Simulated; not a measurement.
# Formation energy of Te_O in La₂O₃

Te on an O site (Te_O) in La₂O₃ (P3̄m1), in a supercell of 90 atoms. The energies are PBEsol results of an electronic-structure code. Formation energies are given with chemical potentials of the pure elements. For O that is the O-rich limit. Other conditions shift all charge states alike, by an amount that depends on the compounds of Te too. The solid line is the lowest formation energy, dotted lines continue each charge state, and the slope is the charge.

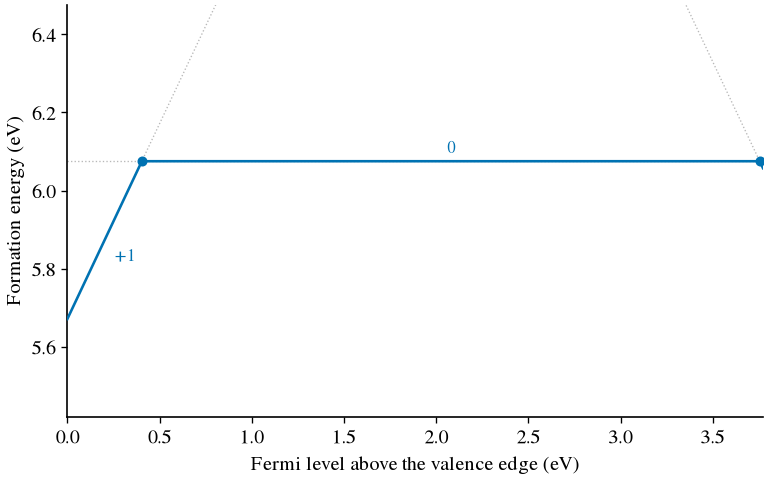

## Exercises

1. Which charge state is the lowest with the Fermi level 1.5 eV above the valence edge, and what does the defect cost there?
2. Where is the level ε(+1/0)?
3. Does it act as a donor or an acceptor when the Fermi level is in the middle of the gap?

## Answers

1. 0, at 6.08 eV.
2. 0.40 eV above the valence edge, which is 3.37 eV below the conduction edge.
3. Neither: it is neutral there.

Levels within about 0.2 eV of a band edge can't be told from shallow ones in a cell of 90 atoms. Charge states from +1 to −1 were run. The corrections for finite cell size reach 0.33 eV. PBEsol gives a gap of 3.77 eV, probably less than the measured one, and it can misplace deep levels by an eV or more. The chemical potential of Te is that of the pure element; where a compound with the host's elements holds it more firmly, the true limit is lower, which raises all these energies alike and leaves the levels alone.

Values given without a source come from calculations.

Measured cost of this study's runs, whether or not they are used above, all on 4 threads of Arm Neoverse V1, shared host:

| run | level | formula | atoms | charge | k-mesh | cutoff | runs | wall time |
| --- | --- | --- | --- | --- | --- | --- | --- | --- |
| relaxation of atoms | PBEsol, spin-polarised | La36TeO53 | 90 | -1 | 1×1×1 | 420 eV | 1 | 14 min |
| relaxation of atoms | PBEsol | La36TeO53 | 90 | 0 | 1×1×1 | 420 eV | 1 | 5.9 min |
| relaxation of atoms | PBEsol, spin-polarised | La36TeO53 | 90 | +1 | 1×1×1 | 420 eV | 1 | 20 min |
| relaxation of atoms | PBEsol | La2O3 | 5 in the unit cell | 0 | 1×1×1 | 420 eV | 1 | 63 s |
| SCF and bands | PBEsol | La2O3 | 5 | 0 | 8×8×5 | 420 eV | 2 | 5.3 to 5.9 s each |
| SCF and fields at the nuclei, from a saved state | PBEsol, spin-polarised | La36TeO53 | 90 | -1 | 2×2×2 | 420 eV | 1 | 17 min |
| SCF, from a saved state | PBEsol | La36TeO53 | 90 | 0 | 2×2×2 | 420 eV | 3 | 8.7 to 9.9 min each |
| SCF and fields at the nuclei, from a saved state | PBEsol, spin-polarised | La36TeO53 | 90 | +1 | 2×2×2 | 420 eV | 1 | 16 min |
| SCF | PBEsol | La2O3 | 90 | 0 | 2×2×2 | 420 eV | 1 | 2.5 min |
| place-levels (post-processing) | PBEsol | La36TeO53 | 90 | 0 | – | – | 1 | 0.57 s |

Each time is that of one step. Some steps read the files of earlier runs, which need not all be listed here.
